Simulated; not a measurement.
**Li2ZrO3: random packings**

Aim: for Li2ZrO3, see where random packings of this composition relax to.

Program: an electronic-structure code. Level of theory: DFT PBE, scalar-relativistic, plane waves, PAW. These are calculated values, not measurements.

### 1 The structure to begin with

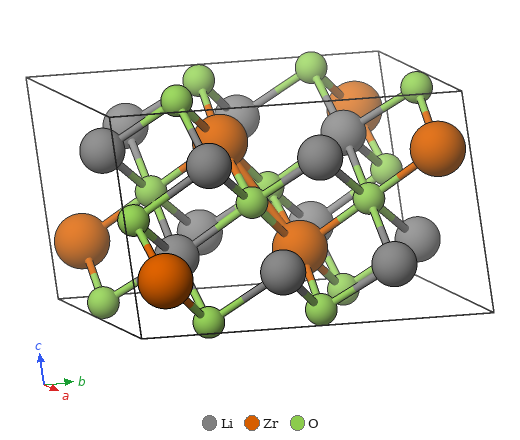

Start, viewed slightly off an axis; lithium grey, zirconium orange, oxygen green. Atoms on the faces are drawn again on the opposite ones. The cell drawn here is the conventional one.

Structure file:

```cif
data_structure
_symmetry_space_group_name_H-M 'C2/c'
_symmetry_Int_Tables_number 15
_cell_length_a 5.4548
_cell_length_b 9.0746
_cell_length_c 5.4546
_cell_angle_alpha 90.000
_cell_angle_beta 112.756
_cell_angle_gamma 90.000
_cell_volume 248.98
loop_
_atom_site_label
_atom_site_type_symbol
_atom_site_symmetry_multiplicity
_atom_site_Wyckoff_symbol
_atom_site_fract_x
_atom_site_fract_y
_atom_site_fract_z
_atom_site_occupancy
Li1 Li 4 e 0.50000 0.24027 0.25000 1
Li2 Li 4 e 0.50000 0.92461 0.25000 1
Zr1 Zr 4 e 0.50000 0.59056 0.25000 1
O1 O 4 d 0.25000 0.25000 0.50000 1
O2 O 8 f 0.77089 0.07542 0.48399 1
```

It is the result of an earlier relaxation at this level (volume 10.37 Å³/atom; gap on the mesh: 3.94 eV).

Reference energy of this cell: -12609.0344 eV (12 atoms, 6×6×6 mesh, zero smearing).

### 2 Next cell: atoms packed at random at 1.16 times the crystal's volume

4 Li, 2 Zr, 6 O were thrown into a skewed cell at random, at 1.16 times a reference volume of the solid, and pushed apart as soft spheres.

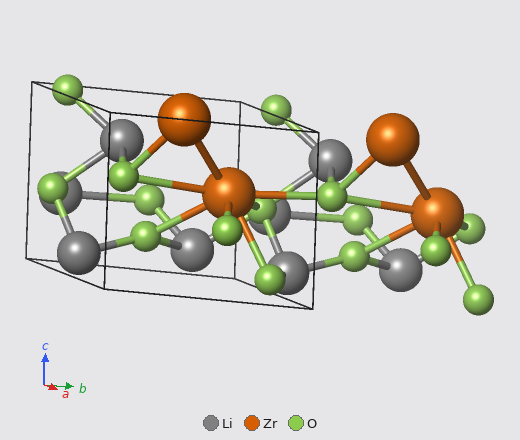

As built, seen slightly off an axis (lithium grey, zirconium orange, oxygen green). 1×2×1 cells are drawn; atoms on the faces stand again on the opposite ones.

### 3 Relaxing on a coarse mesh

Cell and atoms move without symmetry, on a coarse mesh with loose thresholds.

Input file input.yaml:

```yaml
crystal:
  lattice:
    - [5.84492, 0.23465, 0.257099]
    - [0.23465, 5.468753, -0.309728]
    - [0.257099, -0.309728, 4.555688]
  atoms:
    - { symbol: Li, position: [0.3051247974, 0.3238162183, 0.7556909928] }
    - { symbol: Li, position: [0.5258628077, 0.0521703185, 0.1280255033] }
    - { symbol: Li, position: [0.2468357801, 0.6996173373, 0.1704747422] }
    - { symbol: Li, position: [0.009558407, 0.1514348911, 0.3875618231] }
    - { symbol: Zr, position: [0.6186378738, 0.7248705686, 0.555144755] }
    - { symbol: Zr, position: [0.8160082762, 0.4254766368, 0.9757642116] }
    - { symbol: O, position: [0.6542150124, 0.2047613651, 0.6016890684] }
    - { symbol: O, position: [0.9988097353, 0.5795441181, 0.3973417588] }
    - { symbol: O, position: [0.2981187022, 0.0038407792, 0.4483525422] }
    - { symbol: O, position: [0.4209156007, 0.4091292828, 0.2452496923] }
    - { symbol: O, position: [0.8080624902, 0.8629624413, 0.118286867] }
    - { symbol: O, position: [0.1140943752, 0.1288132266, 0.9877237595] }
  symmetry: { detect: false }
basis:
  ecutwfc: 420
kpoints:
  mp_grid: { grid: [2, 2, 2], shift: [0.5, 0.5, 0.5] }
hamiltonian:
  xc: pbe
scf:
  occupations: { method: gaussian, width: 0.1 }
  lower_state_search: "off"
output:
  forces: true
  stress: true
  eigenvalues: true
relax:
  adjacent_minimum: "off"
  f_tol: 0.04
  max_steps: 70
  cell: { stress_tol: 0.3 }
```

Command:

```console
$ dft run input.yaml --threads 2 --pin off --max-ram 4096MiB --backend cpu --events-out ev --progress --plain --runs-dir out
```

Output, shortened:

```text
Warning: RAYON_NUM_THREADS=2 ignored (pool sized by the plan → 2); use --threads N
[...]
Pseudopotentials: kind: paw
Pseudopotential: Li, paw, valence charge 3, recommended cutoff 420 eV (normal), Li.paw
Pseudopotential: Zr, paw, valence charge 12, recommended cutoff 420 eV (normal), Zr.paw
Pseudopotential: O, paw, valence charge 6, recommended cutoff 420 eV (normal), O.paw
Functional definition: PBE
[...]
Crystal: 12 atoms, lattice volume = 144.410 Å³
Basis set: ecut = 420 eV, 2817 PW (Γ), exchange–correlation on 80×80×64 points (8 copies of the dense FFT grid, shifted against one another)
Bands: 48, of which v1, the nominal top of the filled ones, is band 36 counted from 1 (35 counted from 0)
Symmetry: 1 space group operations
[...]
relax step  10: F+E_penalty+E_count = -12606.43678043 eV  Δ(F+E_penalty+E_count) = -2.623e-1 eV  max|allowed force component| = 4.480e-1 eV/Å  Δτ_max = 0.1949 Å  P = +0.027 GPa  Ω = 145.461 Å³  energy of the carried Pulay correction = -3.307e-3 eV  (8 SCF iters, dr2 threshold 1.20e-6 eV, accepted)
[...]
relax step  12: F+E_penalty+E_count = -12606.68557066 eV  Δ(F+E_penalty+E_count) = -7.783e-2 eV  max|allowed force component| = 5.803e-1 eV/Å  Δτ_max = 0.1951 Å  P = -0.065 GPa  Ω = 147.064 Å³  energy of the carried Pulay correction = -8.305e-3 eV  (8 SCF iters, dr2 threshold 1.20e-6 eV, accepted)
relax step  13: F+E_penalty+E_count = -12606.73904295 eV  Δ(F+E_penalty+E_count) = -5.347e-2 eV  max|allowed force component| = 3.332e-1 eV/Å  Δτ_max = 0.2000 Å  P = -0.140 GPa  Ω = 150.745 Å³  energy of the carried Pulay correction = -1.957e-2 eV  (9 SCF iters, dr2 threshold 1.20e-6 eV, accepted)
```

### 4 The output, continued: atoms packed at random at 1.16 times the crystal's volume

The log, continued:

```text
relax step  14: F+E_penalty+E_count = -12606.75560560 eV  Δ(F+E_penalty+E_count) = -1.656e-2 eV  max|allowed force component| = 4.055e-1 eV/Å  Δτ_max = 0.0873 Å  P = -0.015 GPa  Ω = 152.092 Å³  energy of the carried Pulay correction = -2.363e-2 eV  (7 SCF iters, dr2 threshold 1.20e-6 eV, accepted)
relax step  15: F+E_penalty+E_count = -12606.77350487 eV  Δ(F+E_penalty+E_count) = -1.790e-2 eV  max|allowed force component| = 2.485e-1 eV/Å  Δτ_max = 0.1102 Å  P = -0.065 GPa  Ω = 153.654 Å³  energy of the carried Pulay correction = -2.829e-2 eV  (7 SCF iters, dr2 threshold 1.20e-6 eV, accepted)
relax step  16: F+E_penalty+E_count = -12606.78123144 eV  Δ(F+E_penalty+E_count) = -7.727e-3 eV  max|allowed force component| = 2.576e-1 eV/Å  Δτ_max = 0.1420 Å  P = +0.148 GPa  Ω = 156.677 Å³  energy of the carried Pulay correction = -3.716e-2 eV  (7 SCF iters, dr2 threshold 1.20e-6 eV, accepted)
relax step  17: F+E_penalty+E_count = -12606.79502705 eV  Δ(F+E_penalty+E_count) = -1.380e-2 eV  max|allowed force component| = 1.397e-1 eV/Å  Δτ_max = 0.0446 Å  P = +0.097 GPa  Ω = 157.079 Å³  energy of the carried Pulay correction = -3.832e-2 eV  (7 SCF iters, dr2 threshold 1.20e-6 eV, accepted)
relax step  18: F+E_penalty+E_count = -12606.80038767 eV  Δ(F+E_penalty+E_count) = -5.361e-3 eV  max|allowed force component| = 1.156e-1 eV/Å  Δτ_max = 0.0976 Å  P = +0.022 GPa  Ω = 158.856 Å³  energy of the carried Pulay correction = -4.344e-2 eV  (7 SCF iters, dr2 threshold 1.20e-6 eV, accepted)
relax step  19: F+E_penalty+E_count = -12606.80324242 eV  Δ(F+E_penalty+E_count) = -2.855e-3 eV  max|allowed force component| = 1.651e-1 eV/Å  Δτ_max = 0.1526 Å  P = -0.384 GPa  Ω = 162.301 Å³  energy of the carried Pulay correction = -5.320e-2 eV  (8 SCF iters, dr2 threshold 8.35e-7 eV, accepted)
relax step  20: F+E_penalty+E_count = -12606.80670516 eV  Δ(F+E_penalty+E_count) = -3.463e-3 eV  max|allowed force component| = 1.830e-1 eV/Å  Δτ_max = 0.0988 Å  P = -0.180 GPa  Ω = 163.342 Å³  energy of the carried Pulay correction = -5.611e-2 eV  (7 SCF iters, dr2 threshold 1.20e-6 eV, accepted)
relax step  21: F+E_penalty+E_count = -12606.81393657 eV  Δ(F+E_penalty+E_count) = -7.231e-3 eV  max|allowed force component| = 1.326e-1 eV/Å  Δτ_max = 0.0619 Å  P = +0.190 GPa  Ω = 161.876 Å³  energy of the carried Pulay correction = -5.201e-2 eV  (7 SCF iters, dr2 threshold 1.20e-6 eV, accepted)
relax step  22: F+E_penalty+E_count = -12606.81499090 eV  Δ(F+E_penalty+E_count) = -1.054e-3 eV  max|allowed force component| = 7.660e-2 eV/Å  Δτ_max = 0.0202 Å  P = -0.102 GPa  Ω = 162.647 Å³  energy of the carried Pulay correction = -5.417e-2 eV  (7 SCF iters, dr2 threshold 1.10e-6 eV, accepted)
relax step  23: F+E_penalty+E_count = -12606.81430268 eV  Δ(F+E_penalty+E_count) = +6.882e-4 eV  max|allowed force component| = 8.218e-2 eV/Å  Δτ_max = 0.0310 Å  P = +0.055 GPa  Ω = 162.892 Å³  energy of the carried Pulay correction = -5.486e-2 eV  (7 SCF iters, dr2 threshold 3.67e-7 eV, rejected (line search))
relax step  24: F+E_penalty+E_count = -12606.81599927 eV  Δ(F+E_penalty+E_count) = -1.008e-3 eV  max|allowed force component| = 1.443e-2 eV/Å  Δτ_max = 0.0151 Å  P = -0.029 GPa  Ω = 162.722 Å³  energy of the carried Pulay correction = -5.438e-2 eV  (10 SCF iters, accepted)
relax step  25: F+E_penalty+E_count = -12607.06701205 eV  Δ(F+E_penalty+E_count) = -2.510e-1 eV  max|allowed force component| = 3.797e-2 eV/Å  Δτ_max = 0.0000 Å  P = +1.806 GPa  Ω = 162.722 Å³  stress off target by 4.09e0 GPa  SCF on the basis re-selected at this cell (its energy is not comparable with the rows above)  (8 SCF iters)
relax step  26: F+E_penalty+E_count = -12607.12509290 eV  Δ(F+E_penalty+E_count) = -5.808e-2 eV  max|allowed force component| = 1.447e-1 eV/Å  Δτ_max = 0.0641 Å  P = +1.495 GPa  Ω = 165.030 Å³  energy of the carried Pulay correction = -7.181e-3 eV  (7 SCF iters, dr2 threshold 1.20e-6 eV, accepted)
relax step  27: F+E_penalty+E_count = -12607.17500298 eV  Δ(F+E_penalty+E_count) = -4.991e-2 eV  max|allowed force component| = 1.352e-1 eV/Å  Δτ_max = 0.0712 Å  P = +0.161 GPa  Ω = 169.251 Å³  energy of the carried Pulay correction = -2.258e-2 eV  (8 SCF iters, dr2 threshold 1.20e-6 eV, accepted)
relax step  28: F+E_penalty+E_count = -12607.17375736 eV  Δ(F+E_penalty+E_count) = +1.246e-3 eV  max|allowed force component| = 1.521e-1 eV/Å  Δτ_max = 0.0882 Å  P = -0.018 GPa  Ω = 171.001 Å³  energy of the carried Pulay correction = -2.989e-2 eV  (8 SCF iters, dr2 threshold 1.20e-6 eV, accepted)
relax step  29: F+E_penalty+E_count = -12607.18257620 eV  Δ(F+E_penalty+E_count) = -8.819e-3 eV  max|allowed force component| = 8.486e-2 eV/Å  Δτ_max = 0.0603 Å  P = +0.011 GPa  Ω = 170.712 Å³  energy of the carried Pulay correction = -2.869e-2 eV  (7 SCF iters, dr2 threshold 1.20e-6 eV, accepted)
relax step  30: F+E_penalty+E_count = -12607.18236740 eV  Δ(F+E_penalty+E_count) = +2.088e-4 eV  max|allowed force component| = 1.103e-1 eV/Å  Δτ_max = 0.0482 Å  P = +0.048 GPa  Ω = 170.770 Å³  energy of the carried Pulay correction = -2.896e-2 eV  (7 SCF iters, dr2 threshold 4.50e-7 eV, accepted)
relax step  31: F+E_penalty+E_count = -12607.18465318 eV  Δ(F+E_penalty+E_count) = -2.286e-3 eV  max|allowed force component| = 4.109e-2 eV/Å  Δτ_max = 0.0205 Å  P = -0.009 GPa  Ω = 170.696 Å³  energy of the carried Pulay correction = -2.862e-2 eV  (6 SCF iters, dr2 threshold 7.60e-7 eV, accepted)
relax step  32: F+E_penalty+E_count = -12607.18483286 eV  Δ(F+E_penalty+E_count) = -1.797e-4 eV  max|allowed force component| = 1.165e-2 eV/Å  Δτ_max = 0.0084 Å  P = -0.011 GPa  Ω = 170.734 Å³  energy of the carried Pulay correction = -2.879e-2 eV  (6 SCF iters, dr2 threshold 1.06e-7 eV, accepted)
relax step  33: F+E_penalty+E_count = -12607.24170877 eV  Δ(F+E_penalty+E_count) = -5.688e-2 eV  max|allowed force component| = 1.790e-2 eV/Å  Δτ_max = 0.0000 Å  P = +0.215 GPa  Ω = 170.734 Å³  stress off target by 8.46e-1 GPa  SCF on the basis re-selected at this cell (its energy is not comparable with the rows above)  (7 SCF iters)
relax step  34: F+E_penalty+E_count = -12607.24779275 eV  Δ(F+E_penalty+E_count) = -6.084e-3 eV  max|allowed force component| = 4.652e-2 eV/Å  Δτ_max = 0.0250 Å  P = +0.087 GPa  Ω = 171.565 Å³  energy of the carried Pulay correction = -2.400e-3 eV  (7 SCF iters, dr2 threshold 1.20e-6 eV, accepted)
relax step  35: F+E_penalty+E_count = -12607.24787067 eV  Δ(F+E_penalty+E_count) = -7.792e-5 eV  max|allowed force component| = 3.660e-2 eV/Å  Δτ_max = 0.0087 Å  P = -0.000 GPa  Ω = 171.869 Å³  energy of the carried Pulay correction = -3.300e-3 eV  (7 SCF iters, dr2 threshold 1.35e-7 eV, accepted)
iter 1 solved again at ethr=1.37e-8 eV; its pass at ethr=3.10e-3 eV (dr2=9.85e-6 eV) is discarded
SCF iter   1: F=—  HF=-12607.251478 eV  |F-HF|=—  |Δ(HF+E_count)|=         —  Δρ=1.62e-4  dr2=4.29e-6  ethr=1.37e-8  ⟨swp⟩=3.0  Hψ=1339  notcnv=0
preconditioner: auto → Resta (q_TF=auto, 2.360 Å⁻¹)  ε∞=4.0  [insulator: Δε(μ)=4.380 eV  Ē_g=11.402 eV  σ=0.100 eV  W_gap=1.00  n_scr=36 (ndim 8)  ℏωp=19.6 eV  f_vac=0.195  D(μ)=0.00/eV (n_scr^D=0)  ε∞_Penn≈4.0]
SCF iter   2: F=—  HF=-12607.252074 eV  |F-HF|=—  |Δ(HF+E_count)|=   5.96e-4  Δρ=8.20e-5  dr2=1.24e-6  ethr=5.96e-9  ⟨swp⟩=2.0  Hψ=328  notcnv=0
SCF iter   3: F=—  HF=-12607.252294 eV  |F-HF|=—  |Δ(HF+E_count)|=   2.19e-4  Δρ=2.61e-5  dr2=3.97e-7  ethr=1.73e-9  ⟨swp⟩=2.0  Hψ=288  notcnv=0
SCF iter   4: F=-12607.252307 eV  HF=-12607.252307 eV  |F-HF|=1.13e-8  |Δ(HF+E_count)|=   1.37e-5  Δρ=2.03e-6  dr2=3.85e-9  ethr=6.00e-12  ⟨swp⟩=4.0  Hψ=839  notcnv=0
SCF 36 converged in 4 iterations: F = -12607.252307 eV  dr2 = 3.85e-9
relax step  36: F+E_penalty+E_count = -12607.25230736 eV  Δ(F+E_penalty+E_count) = -4.437e-3 eV  max|allowed force component| = 3.639e-2 eV/Å  Δτ_max = 0.0000 Å  P = +0.018 GPa  Ω = 171.869 Å³  stress off target by 1.60e-1 GPa  SCF on the basis re-selected at this cell (its energy is not comparable with the rows above)  (4 SCF iters)
basis re-selected at this cell: Δ(F+E_penalty+E_count) = -4.437e-3 eV, ΔP = +0.018 GPa vs the last step (what re-selecting the basis moved, of the pressure what is left beyond the Pulay correction that the steps carried, after the strain that the cell walked since its last selection, with what the two solves' SCF thresholds leave and, on support functions, any second-order correction that the steps lacked; it is no measure of the basis error at this ecutwfc). This SCF's stress stands 1.60e-1 GPa from its target on what of the cell is left free (relax.cell.stress_tol is 3.00e-1 GPa) and its largest allowed force component is 3.64e-2 eV/Å (relax.f_tol is 4.00e-2 eV/Å): within both
SCF converged after 4 iterations
Free energy (F): -12607.252307 eV
Harris-Foulkes:  -12607.252307 eV  (|F-HF|=1.13e-8)
Internal energy: -12607.252307 eV  (E = F + TS)
E sigma→0 (E₀):  -12607.252307 eV
Fermi energy:    5.604288 eV
--- Per-component energies (eV) ---
  E_band       = -830.040439
  E_kinetic    = 1814.047280
  E_local      = -5733.957180  (includes V_loc(G=0)·N_el)
  E_nonlocal   = 308.102793
  E_hartree    = 2107.145022
  E_xc         = -815.353141
  E_vxc        = -1009.926382  (∫ρ·V_xc dr)
  E_paw        = -6938.408628  (= ΣΔE_a)
  E_vpaw       = -422.613276  (= ΣTr[D̂ρ^β])
  E_aug_tail   = 0.014746  (compensation charges beyond the density's cutoff)
  E_ewald      = -3348.843199
  E_smearing   = -0.000000  (= −TS)
  E_closure    = -0.000000  (closes the sum)
  Σ components = -12607.252307   (vs F -12607.252307, Δ=0.00e0)
--- Forces (eV/Å), atoms counted from 1 ---
  atom   1  Li    -0.00493009    -0.00048340     0.00396471
  atom   2  Li     0.00540125    -0.00654730    -0.00383900
  atom   3  Li    -0.01263694     0.01045953    -0.00284238
  atom   4  Li    -0.00636936    -0.00374335     0.00873088
  atom   5  Zr     0.00250809     0.00275181    -0.00959523
  atom   6  Zr     0.01593735    -0.03514138    -0.03638919
  atom   7  O     -0.00311836     0.02151012     0.00574280
  atom   8  O      0.00474559    -0.01146114     0.01190530
  atom   9  O     -0.00994084     0.00883307    -0.00625787
  atom  10  O      0.02067594     0.01285726     0.01328477
  atom  11  O     -0.00640679     0.00571495     0.01733024
  atom  12  O     -0.00587667    -0.00474642    -0.00205282
  max |Σ_I F_I| component: 1.78e-5 eV/Å
--- Stress (GPa, compression-positive) ---
       -0.036480      -0.027618      -0.089058
       -0.027621      -0.019672       0.027822
       -0.089056       0.027820       0.109862
  P = ⅓ Tr σ = 0.0179 GPa (0.179 kbar)
--- Band table (eV) ---
  k-point 0: bands = ["-43.4480", "-43.3823", "-39.6757", "-39.5474", "-39.4795", "-39.2861", "-21.9978", "-21.8724", "-21.8069", "-21.6359", "-21.5798", "-21.5267", "-12.4128", "-12.3533", "-12.1220", "-11.8483", "-11.7758", "-11.4105", "0.1890", "0.4931", "0.7384", "0.8666", "0.9880", "1.1071", "1.2591", "1.5789", "1.6778", "1.8691", "2.0259", "2.2099", "2.5759", "2.6536", "2.7270", "2.8273", "2.9362", "3.3086", "7.8188", "8.0695", "8.5677", "9.0404", "9.2701", "9.4339", "9.9669", "10.1309", "10.5216", "11.2698", "11.6202", "11.8367"]
  k-point 1: bands = ["-43.4496", "-43.3807", "-39.6757", "-39.5474", "-39.4795", "-39.2861", "-22.0439", "-21.8725", "-21.7986", "-21.6756", "-21.6119", "-21.4063", "-12.6647", "-12.3122", "-11.9640", "-11.8527", "-11.7131", "-11.4109", "0.0314", "0.4562", "0.6315", "0.7262", "0.8821", "1.1429", "1.2917", "1.5866", "1.7568", "1.8998", "2.1705", "2.2076", "2.4249", "2.7325", "2.7761", "2.9677", "3.1763", "3.3614", "7.9137", "8.4627", "8.6741", "8.8141", "9.1473", "9.4746", "9.7698", "10.1139", "10.4594", "10.9716", "11.2215", "11.6733"]
  k-point 2: bands = ["-43.4496", "-43.3807", "-39.6757", "-39.5474", "-39.4795", "-39.2861", "-22.0438", "-21.8728", "-21.7986", "-21.6754", "-21.6119", "-21.4063", "-12.6543", "-12.3321", "-11.9737", "-11.8216", "-11.7208", "-11.4154", "0.0528", "0.4918", "0.6184", "0.7673", "0.8995", "1.1474", "1.2069", "1.4206", "1.8030", "1.9044", "2.1716", "2.2285", "2.5589", "2.6731", "2.7949", "2.9107", "3.1600", "3.4142", "7.7944", "8.5307", "8.6953", "8.8803", "9.1724", "9.4088", "9.7348", "10.0322", "10.4467", "10.7203", "11.4102", "11.9720"]
  k-point 3: bands = ["-43.4480", "-43.3823", "-39.6757", "-39.5474", "-39.4795", "-39.2861", "-21.9979", "-21.8720", "-21.8073", "-21.6358", "-21.5797", "-21.5268", "-12.4202", "-12.3490", "-12.1173", "-11.8294", "-11.7899", "-11.4173", "0.1999", "0.5043", "0.6511", "0.8124", "1.0047", "1.1669", "1.3388", "1.5287", "1.7028", "1.8120", "2.0241", "2.3346", "2.4959", "2.5364", "2.7285", "2.8432", "3.0422", "3.3285", "7.9597", "8.1910", "8.6045", "9.0669", "9.1690", "9.4925", "9.9970", "10.1699", "10.4009", "10.6767", "11.2700", "11.6765"]
--- Relaxed structure (33 steps of the walk, 32 accepted, 3 SCFs on fresh bases) ---
  F+E_penalty+E_count = -12607.25230736 eV   max|allowed force component| = 3.639e-2 eV/Å   (the final SCF, on the basis selected at the relaxed cell)
  cell:  # Å, volume = 171.8693 Å³
    - [5.757746663296834, 0.2702602230452659, 0.029966074726950676]
    - [0.2971386008517415, 5.514976574599188, -0.8210077690345741]
    - [0.04612354673593197, -0.6712490529959418, 5.527209314551884]
  atoms:
    - { symbol: Li, position: [0.3083169690943111, 0.20105789433429844, 0.6837746936601432] }
    - { symbol: Li, position: [0.4398299650473663, 0.17536348858459785, 0.11057036203472372] }
    - { symbol: Li, position: [0.22414340020452156, 0.6334161410016697, 0.20846821006419552] }
    - { symbol: Li, position: [0.06988712958144203, 0.05468281654448823, 0.1917280723635141] }
    - { symbol: Zr, position: [0.6524233213387689, 0.8168696634784061, 0.4575617477791974] }
    - { symbol: Zr, position: [0.800206156034017, 0.42986102148336086, 0.9342826052692739] }
    - { symbol: O, position: [0.6264501971648581, 0.12220259457414048, 0.7758160275382218] }
    - { symbol: O, position: [0.7873281313670283, 0.5823374640951795, 0.6572085491880892] }
    - { symbol: O, position: [0.34892986406421794, -0.012393407312753214, 0.354561567673523] }
    - { symbol: O, position: [0.5434034376896248, 0.4976672780554136, 0.21155488832050723] }
    - { symbol: O, position: [0.8983926727785305, 0.7873983876461473, 0.199882796121639] }
    - { symbol: O, position: [0.11693261383531334, 0.27797384121505153, 0.985896196186972] }
```

It took 2.6 min on 2 threads of Arm Neoverse N1, shared host; peak memory 0.42 GiB.

Relaxation path, one in 2:

```csv
step,energy from step 1 (eV/cell),largest force component (eV/Å),pressure (GPa),volume (Å³)
1,0.0000,4.1470,-14.64,144.41
3,-8.5535,2.2240,3.35,134.30
5,-11.3011,0.8319,2.45,136.85
7,-12.0491,0.8992,0.42,144.18
9,-12.6522,0.5854,0.71,145.05
11,-13.0855,0.2897,-0.35,146.64
13,-13.2168,0.3332,-0.14,150.74
15,-13.2512,0.2485,-0.06,153.65
17,-13.2727,0.1397,0.10,157.08
19,-13.2810,0.1651,-0.38,162.30
21,-13.2917,0.1326,0.19,161.88
23x,-13.2920,0.0822,0.06,162.89
25,-13.5447,0.0380,1.81,162.72
27,-13.6527,0.1352,0.16,169.25
29,-13.6603,0.0849,0.01,170.71
31,-13.6624,0.0411,-0.01,170.70
33,-13.7194,0.0179,0.21,170.73
35,-13.7256,0.0366,0.00,171.87
36,-13.7300,0.0364,0.02,171.87
```

Step 1 is the start. Steps 25, 33, 36 repeat the geometry before on a plane-wave basis chosen anew for that cell, so the energy can jump there without any move; the table keeps such jumps. 1 step was tried and not accepted (23; marked x where the table lists them).

| input's cell | before | after | change |
| --- | --- | --- | --- |
| a (Å) | 5.855 | 5.764 | -1.6 % |
| b (Å) | 5.483 | 5.584 | +1.8 % |
| c (Å) | 4.573 | 5.568 | +21.7 % |
| α (°) | 96.97 | 105.34 | +8.37° |
| β (°) | 84.43 | 89.55 | +5.13° |
| γ (°) | 85.40 | 84.34 | -1.06° |
| volume (Å³/atom) | 12.03 | 14.32 | +19.0 % |

The atom that moved most is O8, by 1.88 Å, apart from the change of the cell.

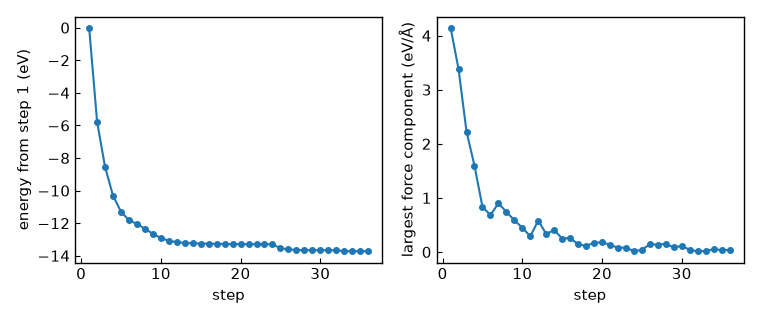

How energy and force went from step to step.

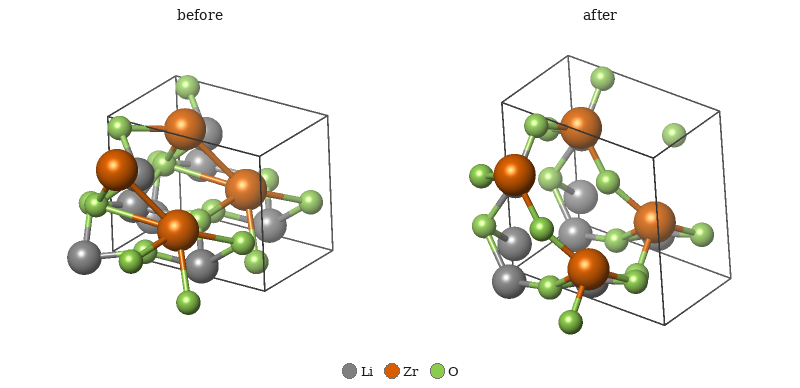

Before and after, at one scale, seen slightly off an axis. 2×1×1 cells are drawn; atoms on the faces stand again on the opposite ones.

(Continued in part 2 of 2.)
